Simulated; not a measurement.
# Na_i (void) in ZnS (F-43m), charge 0

One charge state (0) of a interstitial in ZnS (F-43m), run in a cell of 54 host atoms with 1 Na put in.

Calculated with an electronic-structure code; plane-wave PAW DFT, r2SCAN; relaxation and single points of a defect supercell.

## 1. Starting point

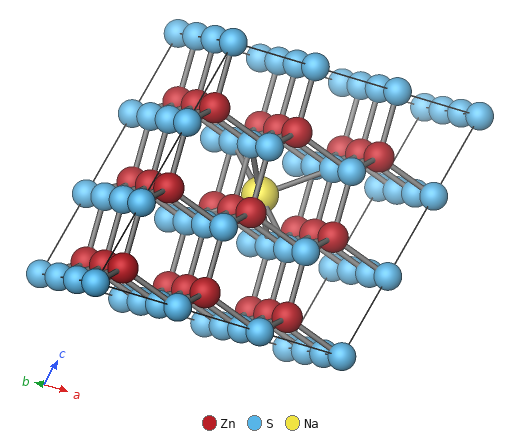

Start, viewed from a free direction; zinc red, sulfur blue, sodium yellow. Bonds to atoms that aren't drawn are left out. Some periodic images of atoms are drawn too.

The cell holds 55 atoms: 27 Zn, 27 S and 1 Na. Cell: a = 11.435 Å, b = 11.435 Å, c = 11.435 Å, α = 60.0°, β = 60.0°, γ = 60.0°. It derives from ZnS (space group F-43m). Nearest the centre at fractional (0.083, 0.750, 0.750): Na55 at 0.00 Å, Zn17 at 2.33 Å, Zn13 at 2.33 Å, Zn5 at 2.33 Å, Zn35 at 2.33 Å, S52 at 2.70 Å, S48 at 2.70 Å, S54 at 2.70 Å.

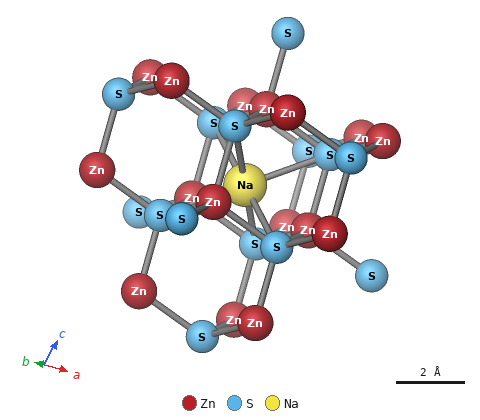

The atoms within 5 Å of the centre.

The host's dielectric constants go in as inputs: 6.09 for the electrons alone, 9.21 with the ions, computed on the host (DFPT, PBEsol, on the r2SCAN cell), and a cell off the functional's own equilibrium shifts the ionic part.

The cell's shortest repeat is 11.4 Å.

Spin is on, and the cell's moment is fixed at 1 μB.

## 2. Relaxing the atoms, r2SCAN

Each atom starts 0.05 Å or so off its site in a random direction: a symmetric start keeps its symmetry, and would miss off-centre moves and Jahn–Teller distortions. Forces are taken at one point at (¼, ¼, ¼). The electron count is odd, so at least one spin is unpaired; this run locks the moment at 1 μB.

q0_M1.relax/input.yaml reads:

```yaml
crystal:
  lattice:
    - [0.0, 8.08548368, 8.08548368]
    - [8.08548368, 0.0, 8.08548368]
    - [8.08548368, 8.08548368, 0.0]
  atoms:
    - { symbol: Zn, position: [0.0, 0.0, 0.0] }
    - { symbol: S, position: [0.25, 0.25, 0.25] }
    - { symbol: Zn, position: [0.0, 0.0, 0.33333333] }
    - { symbol: S, position: [0.25, 0.25, 0.58333333] }
    - { symbol: Zn, position: [0.0, 0.0, 0.66666667] }
    - { symbol: S, position: [0.25, 0.25, 0.91666667] }
    - { symbol: Zn, position: [0.0, 0.33333333, 0.0] }
    - { symbol: S, position: [0.25, 0.58333333, 0.25] }
    - { symbol: Zn, position: [0.0, 0.33333333, 0.33333333] }
    - { symbol: S, position: [0.25, 0.58333333, 0.58333333] }
    - { symbol: Zn, position: [0.0, 0.33333333, 0.66666667] }
    - { symbol: S, position: [0.25, 0.58333333, 0.91666667] }
    - { symbol: Zn, position: [0.0, 0.66666667, 0.0] }
    - { symbol: S, position: [0.25, 0.91666667, 0.25] }
    - { symbol: Zn, position: [0.0, 0.66666667, 0.33333333] }
    - { symbol: S, position: [0.25, 0.91666667, 0.58333333] }
    - { symbol: Zn, position: [0.0, 0.66666667, 0.66666667] }
    - { symbol: S, position: [0.25, 0.91666667, 0.91666667] }
    - { symbol: Zn, position: [0.33333333, 0.0, 0.0] }
    - { symbol: S, position: [0.58333333, 0.25, 0.25] }
    - { symbol: Zn, position: [0.33333333, 0.0, 0.33333333] }
    - { symbol: S, position: [0.58333333, 0.25, 0.58333333] }
    - { symbol: Zn, position: [0.33333333, 0.0, 0.66666667] }
    - { symbol: S, position: [0.58333333, 0.25, 0.91666667] }
    - { symbol: Zn, position: [0.33333333, 0.33333333, 0.0] }
    - { symbol: S, position: [0.58333333, 0.58333333, 0.25] }
    - { symbol: Zn, position: [0.33333333, 0.33333333, 0.33333333] }
    - { symbol: S, position: [0.58333333, 0.58333333, 0.58333333] }
    - { symbol: Zn, position: [0.33333333, 0.33333333, 0.66666667] }
    - { symbol: S, position: [0.58333333, 0.58333333, 0.91666667] }
    - { symbol: Zn, position: [0.33333333, 0.66666667, 0.0] }
    - { symbol: S, position: [0.58333333, 0.91666667, 0.25] }
    - { symbol: Zn, position: [0.33333333, 0.66666667, 0.33333333] }
    - { symbol: S, position: [0.58333333, 0.91666667, 0.58333333] }
    - { symbol: Zn, position: [0.33333333, 0.66666667, 0.66666667] }
    - { symbol: S, position: [0.58333333, 0.91666667, 0.91666667] }
    - { symbol: Zn, position: [0.66666667, 0.0, 0.0] }
    - { symbol: S, position: [0.91666667, 0.25, 0.25] }
    - { symbol: Zn, position: [0.66666667, 0.0, 0.33333333] }
    - { symbol: S, position: [0.91666667, 0.25, 0.58333333] }
    - { symbol: Zn, position: [0.66666667, 0.0, 0.66666667] }
    - { symbol: S, position: [0.91666667, 0.25, 0.91666667] }
    - { symbol: Zn, position: [0.66666667, 0.33333333, 0.0] }
    - { symbol: S, position: [0.91666667, 0.58333333, 0.25] }
    - { symbol: Zn, position: [0.66666667, 0.33333333, 0.33333333] }
    - { symbol: S, position: [0.91666667, 0.58333333, 0.58333333] }
    - { symbol: Zn, position: [0.66666667, 0.33333333, 0.66666667] }
    - { symbol: S, position: [0.91666667, 0.58333333, 0.91666667] }
    - { symbol: Zn, position: [0.66666667, 0.66666667, 0.0] }
    - { symbol: S, position: [0.91666667, 0.91666667, 0.25] }
    - { symbol: Zn, position: [0.66666667, 0.66666667, 0.33333333] }
    - { symbol: S, position: [0.91666667, 0.91666667, 0.58333333] }
    - { symbol: Zn, position: [0.66666667, 0.66666667, 0.66666667] }
    - { symbol: S, position: [0.91666667, 0.91666667, 0.91666667] }
    - { symbol: Na, position: [0.083333, 0.75, 0.75] }
  host:
    repeats: [3, 3, 3]
    atoms:
      - { symbol: Zn, position: [0.0, 0.0, 0.0] }
      - { symbol: S, position: [0.75, 0.75, 0.75] }
basis:
  ecutwfc: 500
  xc_grid: 2
hamiltonian:
  xc: r2scan
  pseudopotentials: { kind: paw, paw: { folder: soft_1 } }
kpoints:
  mp_grid: { grid: [1, 1, 1], shift: [0.25, 0.25, 0.25] }
magnetization:
  spin_polarized: true
  initial_magnetization: 1
  spin_locking: { lock_magnetization: hard }
scf:
  occupations: { method: fixed }
  max_iter: 60
output:
  forces: true
  charged_corrections:
    epsilon: 6.09
    static_epsilon: 9.21
    defect_position: [0.083333, 0.75, 0.75]
relax:
  f_tol: 0.02
  max_steps: 80
  random_displacement: { amplitude: 0.05, seed: 7873 }
checkpoint:
  write: "../q0_M1.relax.run"
  compress: false
  write_wavefunctions: true
  write_every: 100000
```

Command:

```console
$ dft run input.yaml --threads 4 --pin off --max-ram 15073MiB --backend cpu --events-out ev --progress --plain --runs-dir out
```

Numbers of over 12 decimals in the logs are rounded to 6 here.

Output:

```text
[... repeated set-up lines and file paths are left out, and long positions are rounded to six places ...]
Warning: This run holds its total moment fixed (magnetization.spin_locking.lock_magnetization: hard) and mixes its density by anderson or broyden (scf.mixing.algorithm, typed or taken by auto). [...]
Engine: dft, x86_64-unknown-linux-gnu
Pseudopotentials: kind: paw
Pseudopotential: Zn, paw, valence charge 12, recommended cutoff 500 eV (meta_gga), soft_1/Zn.paw
Pseudopotential: S, paw, valence charge 6, recommended cutoff 500 eV (meta_gga), soft_1/S.paw
Pseudopotential: Na, paw, valence charge 9, recommended cutoff 500 eV (meta_gga), soft_1/Na.paw
Functional definition: r2SCAN
  parameter k0 = 0.174
  parameter k1 = 0.065
  parameter a1 = 4.9479
  exchange = r2scan_x(k0 = k0, k1 = k1, a1 = a1)
  correlation = r2scan_c
Crystal: 55 atoms, lattice volume = 1057.178 Å³
Basis set: ecut = 500 eV, 26813 PW (Γ), exchange–correlation on 180×180×180 points (8 copies of the dense FFT grid, shifted against one another)
Bands: 303, of which v1, the nominal top of the filled ones, is band 248 counted from 1 (247 counted from 0)
Symmetry: 1 space group operations
k-points: 1
Non-local potential: Zn, projectors of the file, l = 0: 2, l = 1: 2, l = 2: 3, l = 3: 1
Non-local potential: S, projectors of the file, l = 0: 2, l = 1: 2, l = 2: 1
Non-local potential: Na, projectors of the file, l = 0: 3, l = 1: 2, l = 2: 1
PAW form: soft (Blöchl's): semilocal exchange-correlation on the pseudo side does not see the compensation charge
PAW frozen core: Zn, regenerated for the run's functional (the file was generated under x = pbe(κ = 0.804, μ = 0.219515), c = pbe(β = 0.066725))
PAW frozen core: S, regenerated for the run's functional (the file was generated under x = pbe(κ = 0.804, μ = 0.219515), c = pbe(β = 0.066725))
PAW frozen core: Na, regenerated for the run's functional (the file was generated under x = pbe(κ = 0.804, μ = 0.219515), c = pbe(β = 0.066725))
PAW one-centre angular grid: Zn, 590 points (default); XC on 160 Gauss nodes
PAW one-centre angular grid: S, 302 points (default); XC on 160 Gauss nodes
PAW one-centre angular grid: Na, 302 points (default); XC on 317 of its mesh's 2451 points in the sphere
Initial density: superposition of atomic densities (chi_scale 0.1, normalization cell, long waves kept (reshape's long-wave potential 0.16 eV rms))
Starting moments: Σ|m| = 1 μB on 55 of 55 sites
Initial wavefunctions: pseudopotential atomic-orbital guess
Functional: x = r2scan, c = r2scan; τ floored in thin density (d = 2e-4 eV/Å³)
SCF iter   1: F=—  HF=-115788.451850 eV  |F-HF|=—  |Δ(HF+E_count)|=         —  Δρ=2.79e-2 (↑2.58e-2 ↓2.79e-2)  dr2=2.08e1  dr2_τ=1.10e-1  dr2_m=1.73e-2  M=1.000 μB ∫|m|=1.000 μB  β_m=1.20  ethr=3.10e-3  ⟨swp⟩=5.0  Hψ=2214  notcnv=0  defer=102
preconditioner: auto → Resta (q_TF=auto, 2.404 Å⁻¹)  ε∞=5.4  [insulator: Δε(μ)=0.582 eV  Ē_g=12.010 eV  n_scr=258 (ndim 8)  ℏωp=25.2 eV  f_vac=0.000  ε∞_Penn≈5.4]
spin=Collinear: Resta preconditioning applied to the charge; magnetization (m = ρ↑ − ρ↓) channel mixes plain (no charge-response kernel on spin).
SCF iter   2: F=—  HF=-115786.331683 eV  |F-HF|=—  |Δ(HF+E_count)|=    2.12e0  Δρ=1.58e-2 (↑1.58e-2 ↓1.57e-2)  dr2=8.61e0  dr2_τ=1.50e-2  dr2_m=3.71e-4  M=1.000 μB ∫|m|=1.042 μB  β_m=1.20  ethr=3.10e-3  ⟨swp⟩=3.0  Hψ=1150  notcnv=0  defer=103  κ⁻¹=1.0e0(r=1)
SCF iter   3: F=—  HF=-115785.688031 eV  |F-HF|=—  |Δ(HF+E_count)|=   6.44e-1  Δρ=5.36e-3 (↑5.36e-3 ↓5.35e-3)  dr2=1.28e0  dr2_τ=3.25e-3  dr2_m=1.06e-3  M=1.000 μB ∫|m|=1.064 μB  β_m=1.20  ethr=1.74e-3  ⟨swp⟩=3.5  Hψ=1018  notcnv=0  defer=106  κ⁻¹=3.3e-2(r=2)
SCF iter   4: F=—  HF=-115785.627171 eV  |F-HF|=—  |Δ(HF+E_count)|=   6.09e-2  Δρ=2.30e-3 (↑2.24e-3 ↓2.30e-3)  dr2=1.81e-1  dr2_τ=9.59e-4  dr2_m=8.00e-4  M=1.000 μB ∫|m|=1.073 μB  β_m=1.20  ethr=2.59e-4  ⟨swp⟩=3.0  Hψ=1188  notcnv=0  defer=105  κ⁻¹=7.4e-3(r=3)
SCF iter   5: F=—  HF=-115785.660571 eV  |F-HF|=—  |Δ(HF+E_count)|=   3.34e-2  Δρ=1.40e-3 (↑1.40e-3 ↓1.37e-3)  dr2=6.88e-2  dr2_τ=2.52e-4  dr2_m=1.75e-4  M=1.000 μB ∫|m|=1.073 μB  β_m=1.20  ethr=3.65e-5  ⟨swp⟩=2.0  Hψ=1011  notcnv=0  defer=107  κ⁻¹=2.8e-3(r=4)
SCF iter   6: F=—  HF=-115785.668929 eV  |F-HF|=—  |Δ(HF+E_count)|=   8.36e-3  Δρ=4.92e-4 (↑4.46e-4 ↓4.92e-4)  dr2=5.95e-3  dr2_τ=3.72e-5  dr2_m=1.08e-4  M=1.000 μB ∫|m|=1.076 μB  β_m=1.20  ethr=1.39e-5  ⟨swp⟩=3.0  Hψ=1014  notcnv=0  defer=107  κ⁻¹=2.6e-4(r=5)
SCF iter   7: F=—  HF=-115785.669333 eV  |F-HF|=—  |Δ(HF+E_count)|=   4.04e-4  Δρ=3.67e-4 (↑3.67e-4 ↓3.62e-4)  dr2=3.26e-3  dr2_τ=1.68e-5  dr2_m=9.30e-6  M=1.000 μB ∫|m|=1.075 μB  β_m=1.20  ethr=1.20e-6  ⟨swp⟩=2.0  Hψ=614  notcnv=0  defer=107  κ⁻¹=6.5e-5(r=6)
SCF iter   8: F=—  HF=-115785.670472 eV  |F-HF|=—  |Δ(HF+E_count)|=   1.14e-3  Δρ=1.19e-4 (↑1.12e-4 ↓1.19e-4)  dr2=3.46e-4  dr2_τ=2.45e-6  dr2_m=3.70e-6  M=1.000 μB ∫|m|=1.074 μB  β_m=1.20  ethr=6.59e-7  ⟨swp⟩=2.0  Hψ=1011  notcnv=0  defer=107  κ⁻¹=9.1e-6(r=7)
SCF iter   9: F=—  HF=-115785.670700 eV  |F-HF|=—  |Δ(HF+E_count)|=   2.28e-4  Δρ=1.02e-4 (↑1.02e-4 ↓9.97e-5)  dr2=2.38e-4  dr2_τ=7.13e-7  dr2_m=1.51e-7  M=1.000 μB ∫|m|=1.075 μB  β_m=1.20  ethr=6.98e-8  ⟨swp⟩=2.0  Hψ=949  notcnv=0  defer=107  κ⁻¹=2.6e-6(r=8)
SCF iter  10: F=—  HF=-115785.670685 eV  |F-HF|=—  |Δ(HF+E_count)|=   1.46e-5  Δρ=3.17e-5 (↑2.86e-5 ↓3.17e-5)  dr2=3.14e-5  dr2_τ=9.13e-8  dr2_m=1.44e-7  M=1.000 μB ∫|m|=1.075 μB  β_m=1.20  ethr=4.80e-8  ⟨swp⟩=2.0  Hψ=929  notcnv=0  defer=107  κ⁻¹=1.2e-6(r=8)
SCF iter  11: F=-115785.670645 eV  HF=-115785.670649 eV  |F-HF|=3.70e-6  |Δ(HF+E_count)|=   3.66e-5  Δρ=1.49e-5 (↑1.49e-5 ↓1.49e-5)  dr2=7.37e-6  dr2_τ=4.20e-8  dr2_m=1.18e-8  M=1.000 μB ∫|m|=1.075 μB  ethr=2.02e-9  ⟨swp⟩=4.0  Hψ=2037  notcnv=0
SCF 1 converged in 11 iterations: F = -115785.670645 eV  dr2 = 7.37e-6
  greatest PAW one-centre occupation: 1.002 electrons in one spin orbital (limit 2), on the Na atom at site 54 (counted from 0), in its partial waves of l = 0
relax step   1: F+E_penalty+E_count = -115785.67064517 eV  Δ(F+E_penalty+E_count) = +0.000e0 eV  max|allowed force component| = 1.683e0 eV/Å  Δτ_max = 0.0000 Å  (11 SCF iters, dr2 threshold 1.00e-5 eV, accepted)
[... the SCF cycles and remarks between the steps are left out from here to the last step ...]
relax step   2: F+E_penalty+E_count = -115786.70305688 eV  Δ(F+E_penalty+E_count) = -1.032e0 eV  max|allowed force component| = 1.002e0 eV/Å  Δτ_max = 0.1099 Å  (7 SCF iters, dr2 threshold 1.00e-4 eV, accepted)
relax step   3: F+E_penalty+E_count = -115787.13402081 eV  Δ(F+E_penalty+E_count) = -4.310e-1 eV  max|allowed force component| = 6.806e-2 eV/Å  Δτ_max = 0.1414 Å  (8 SCF iters, dr2 threshold 6.28e-5 eV, accepted)
relax step   4: F+E_penalty+E_count = -115787.13649853 eV  Δ(F+E_penalty+E_count) = -2.478e-3 eV  max|allowed force component| = 8.346e-2 eV/Å  Δτ_max = 0.0303 Å  (9 SCF iters, accepted)
relax step   5: F+E_penalty+E_count = -115787.13524685 eV  Δ(F+E_penalty+E_count) = +1.252e-3 eV  max|allowed force component| = 4.632e-2 eV/Å  Δτ_max = 0.0153 Å  (8 SCF iters, dr2 threshold 4.35e-7 eV, rejected (line search))
relax step   6: F+E_penalty+E_count = -115787.13809808 eV  Δ(F+E_penalty+E_count) = -1.600e-3 eV  max|allowed force component| = 2.489e-2 eV/Å  Δτ_max = 0.0075 Å  (9 SCF iters, accepted)
SCF iter   1: F=—  HF=-115787.135210 eV  |F-HF|=—  |Δ(HF+E_count)|=         —  Δρ=1.79e-4 (↑1.58e-4 ↓1.79e-4)  dr2=6.54e-4  dr2_τ=7.55e-4  dr2_m=2.45e-6  M=1.000 μB ∫|m|=1.075 μB  β_m=1.20  ethr=1.74e-6  ⟨swp⟩=5.0  Hψ=1549  notcnv=0  defer=107
SCF iter   2: F=—  HF=-115787.137900 eV  |F-HF|=—  |Δ(HF+E_count)|=   2.69e-3  Δρ=1.23e-4 (↑1.23e-4 ↓1.20e-4)  dr2=2.38e-4  dr2_τ=1.48e-6  dr2_m=1.07e-7  M=1.000 μB ∫|m|=1.075 μB  β_m=1.20  ethr=1.32e-7  ⟨swp⟩=3.0  Hψ=1382  notcnv=0  defer=107  κ⁻¹=1.0e0(r=1)
SCF iter   3: F=—  HF=-115787.137912 eV  |F-HF|=—  |Δ(HF+E_count)|=   1.22e-5  Δρ=8.43e-5 (↑8.30e-5 ↓8.43e-5)  dr2=1.16e-4  dr2_τ=5.83e-7  dr2_m=1.61e-8  M=1.000 μB ∫|m|=1.075 μB  β_m=1.20  ethr=4.81e-8  ⟨swp⟩=1.5  Hψ=513  notcnv=0  defer=103  κ⁻¹=2.3e-2(r=2)
SCF iter   4: F=—  HF=-115787.137971 eV  |F-HF|=—  |Δ(HF+E_count)|=   5.85e-5  Δρ=1.32e-5 (↑1.32e-5 ↓1.30e-5)  dr2=9.69e-6  dr2_τ=1.94e-8  dr2_m=3.72e-8  M=1.000 μB ∫|m|=1.075 μB  β_m=1.20  ethr=2.35e-8  ⟨swp⟩=2.0  Hψ=1005  notcnv=0  defer=95  κ⁻¹=7.6e-4(r=3)
SCF iter   5: F=—  HF=-115787.138616 eV  |F-HF|=—  |Δ(HF+E_count)|=   6.45e-4  Δρ=9.67e-6 (↑9.67e-6 ↓9.49e-6)  dr2=5.22e-6  dr2_τ=8.47e-9  dr2_m=4.50e-9  M=1.000 μB ∫|m|=1.075 μB  β_m=1.20  ethr=1.96e-9  ⟨swp⟩=2.0  Hψ=670  notcnv=0  defer=94  κ⁻¹=6.5e-4(r=4)
SCF iter   6: F=—  HF=-115787.138617 eV  |F-HF|=—  |Δ(HF+E_count)|=   7.63e-7  Δρ=2.55e-6 (↑2.39e-6 ↓2.55e-6)  dr2=3.00e-7  dr2_τ=4.08e-9  dr2_m=1.04e-8  M=1.000 μB ∫|m|=1.075 μB  β_m=1.20  ethr=1.05e-9  ⟨swp⟩=3.0  Hψ=999  notcnv=0  defer=94  κ⁻¹=7.1e-5(r=5)
SCF iter   7: F=—  HF=-115787.138617 eV  |F-HF|=—  |Δ(HF+E_count)|=   1.89e-8  Δρ=1.84e-6 (↑1.77e-6 ↓1.84e-6)  dr2=1.61e-7  dr2_τ=6.86e-10  dr2_m=2.09e-10  M=1.000 μB ∫|m|=1.075 μB  β_m=1.20  ethr=2.02e-11  ⟨swp⟩=4.0  Hψ=1978  notcnv=0  κ⁻¹=1.4e-5(r=6)
SCF iter   8: F=-115787.138617 eV  HF=-115787.138617 eV  |F-HF|=1.09e-8  |Δ(HF+E_count)|=   6.02e-8  Δρ=6.34e-7 (↑6.26e-7 ↓6.34e-7)  dr2=1.57e-8  dr2_τ=1.57e-10  dr2_m=3.33e-10  M=1.000 μB ∫|m|=1.075 μB  ethr=2.02e-11  ⟨swp⟩=4.0  Hψ=2037  notcnv=0
SCF 7 converged in 8 iterations: F = -115787.138617 eV  dr2 = 1.57e-8
relax step   7: F+E_penalty+E_count = -115787.13861677 eV  Δ(F+E_penalty+E_count) = -5.187e-4 eV  max|allowed force component| = 5.121e-3 eV/Å  Δτ_max = 0.0083 Å  (8 SCF iters, accepted)
NSCF: frozen V_eff on 1 k-points
the band table was solved once a step of the walk had ended and its energy, with any forces and stress, was formed, with the checks that follow a solve (2654 applications of the Hamiltonian). They found nothing against the state; [...]
iter 1 solved again at ethr=3.17e-12 eV; its pass at ethr=3.10e-3 eV (dr2=1.57e-8 eV) is discarded
SCF iter   1: F=—  HF=-115787.138617 eV  |F-HF|=—  |Δ(HF+E_count)|=         —  Δρ=6.34e-7 (↑6.26e-7 ↓6.34e-7)  dr2=1.57e-8  dr2_τ=1.57e-10  dr2_m=3.33e-10  M=1.000 μB ∫|m|=1.075 μB  β_m=1.20  ethr=3.17e-12  ⟨swp⟩=3.0  Hψ=2177  notcnv=0
SCF iter   2: F=-115787.138617 eV  HF=-115787.138617 eV  |F-HF|=6.84e-9  |Δ(HF+E_count)|=   5.54e-9  Δρ=4.78e-7 (↑4.78e-7 ↓4.77e-7)  dr2=1.05e-8  dr2_τ=3.83e-11  dr2_m=1.35e-11  M=1.000 μB ∫|m|=1.075 μB  ethr=3.17e-12  ⟨swp⟩=2.0  Hψ=1109  notcnv=0
SCF 8 converged in 2 iterations: F = -115787.138617 eV  dr2 = 1.05e-8
NSCF: frozen V_eff on 1 k-points
the band table was solved once a step of the walk had ended and its energy, with any forces and stress, was formed, with the checks that follow a solve (1815 applications of the Hamiltonian). They found nothing against the state; [...]
SCF converged after 2 iterations
Stability not checked: this state was not tested for a lower state beside it, because the mixer in use, unlike msr1, does not test its closes by its own steps (another_mixer; see scf.mixing.algorithm and scf.lower_state_search)
Magnetization: 1.0000 μB (248.0000 up, 247.0000 down)
Absolute magnetization: 1.0900 μB (∫|ρ↑−ρ↓|, with the PAW one-centre terms)
Spin contamination: 0.0003 ħ² per cell (⟨S²⟩ above its minimum at these occupations)
Per-site moments (μB) at R_I (Å): [(0.00541241, 0.961261), (0.011036, 0.955892), (0.00579985, 0.958076), [... 52 left out ...]
Free energy (F): -115787.138617 eV
Harris-Foulkes:  -115787.138617 eV  (|F-HF|=6.84e-9)
Internal energy: -115787.138617 eV  (E = F + TS)
E sigma→0 (E₀):  -115787.138617 eV
Fermi energy:    8.808611 (↑ 8.808611, ↓ 5.692944) eV
--- Per-component energies (eV) ---
  E_band       = -167.449925
  E_kinetic    = 6934.314198
  E_local      = -62529.484061  (includes V_loc(G=0)·N_el)
  E_nonlocal   = 23523.611534
  E_hartree    = 23867.243383
  E_xc         = -4197.868970
  E_vxc        = -3853.706480  (∫ρ·V_xc dr)
  E_paw        = -68698.903430  (= ΣΔE_a)
  E_vpaw       = -12165.355206  (= ΣTr[D̂ρ^β])
  E_aug_tail   = 0.001852  (compensation charges beyond the density's cutoff)
  E_vtau       = 188.680864  (kinetic-family band-sum trace: ∫τ·v_τ [+ j·A + Jᵃ·Aᵃ] dr)
  E_ewald      = -34678.132499
  E_core_change = -7.920624  (= ΣΔE_core)
  E_smearing   = -0.000000  (= −TS)
  E_closure    = 0.000000  (closes the sum)
  Σ components = -115787.138617   (vs F -115787.138617, Δ=0.00e0)
--- Forces (eV/Å), atoms counted from 1 ---
  atom   1  Zn    -0.00097961     0.00106868     0.00173127
  atom   2  S      0.00001259     0.00188299     0.00012822
  [... 2 atoms left out ...]
  atom   5  Zn     0.00133399    -0.00267779     0.00316777
  [... 4 atoms left out ...]
  atom  10  S      0.00161358     0.00022805     0.00106506
  [... 2 atoms left out ...]
  atom  13  Zn     0.00360357     0.00241876    -0.00076982
  [... 2 atoms left out ...]
  atom  16  S      0.00101683     0.00064351    -0.00000669
  atom  17  Zn    -0.00172251    -0.00226725    -0.00286884
  [... 17 atoms left out ...]
  atom  35  Zn    -0.00244385     0.00091836     0.00029709
  [... 12 atoms left out ...]
  atom  48  S      0.00015839    -0.00104777     0.00128166
  [... 3 atoms left out ...]
  atom  52  S      0.00034721     0.00004205     0.00081555
  [... 1 atom left out ...]
  atom  54  S     -0.00120826     0.00111177    -0.00018942
  atom  55  Na     0.00129005    -0.00021052    -0.00313998
  max |Σ_I F_I| component: 7.43e-4 eV/Å
--- Band table (eV) ---
  k-point 0 ↑: bands = ["-47.7267", "-18.2043", "-18.2016", "-18.2015", [... 295 left out ...] "13.0030", "13.0267", "13.1001", "13.1013"]
  k-point 0 ↓: bands = ["-47.7256", "-18.2021", "-18.1999", "-18.1998", [... 295 left out ...] "13.0363", "13.0595", "13.1295", "13.1307"]
--- Relaxed structure (7 steps of the walk, 6 accepted, 0 SCFs on fresh bases) ---
  F+E_penalty+E_count = -115787.13861677 eV   max|allowed force component| = 5.121e-3 eV/Å
  atoms:
    - { symbol: Zn, position: [0.000496, -0.000258, 0.000369] }
    - { symbol: S, position: [0.250826, 0.249723, 0.250274] }
    [... 2 atoms left out ...]
    - { symbol: Zn, position: [-0.008506, 0.024413, 0.658539] }
    [... 4 atoms left out ...]
    - { symbol: S, position: [0.250293, 0.583325, 0.583905] }
    [... 2 atoms left out ...]
    - { symbol: Zn, position: [-0.008483, 0.657849, 0.024930] }
    [... 2 atoms left out ...]
    - { symbol: S, position: [0.250054, 0.916489, 0.583783] }
    - { symbol: Zn, position: [-0.008242, 0.658100, 0.658609] }
    [... 17 atoms left out ...]
    - { symbol: Zn, position: [0.358097, 0.657980, 0.658500] }
    [... 12 atoms left out ...]
    - { symbol: S, position: [0.916908, 0.583314, 0.917203] }
    [... 3 atoms left out ...]
    - { symbol: S, position: [0.916935, 0.916657, 0.583882] }
    [... 1 atom left out ...]
    - { symbol: S, position: [0.916812, 0.916419, 0.917017] }
    - { symbol: Na, position: [0.083533, 0.749856, 0.750319] }
```

Elapsed: 11 min, on 4 threads of Intel Xeon Platinum 8259CL at 2.50GHz (Skylake/Cascade Lake), shared host; peak memory 5.1 GiB.

(Continued in part 2 of 2.)

[Logs are printed without paths, hosts, clocks, repeated set-up lines and the standing remarks that a program may print on its own settings, such as how far it seeks lower states.]

[Hosts, paths, dates, database ids (printed as entryN), source tags and the programs' standing remarks are cut or masked in the printed files.]

[A defect's name tells the site on which it was built; relaxed atoms can leave that site.]

[For some hosts the program warned that the k-mesh of the response run may be too coarse for force constants and the static dielectric constant; such warnings are not shown here.]
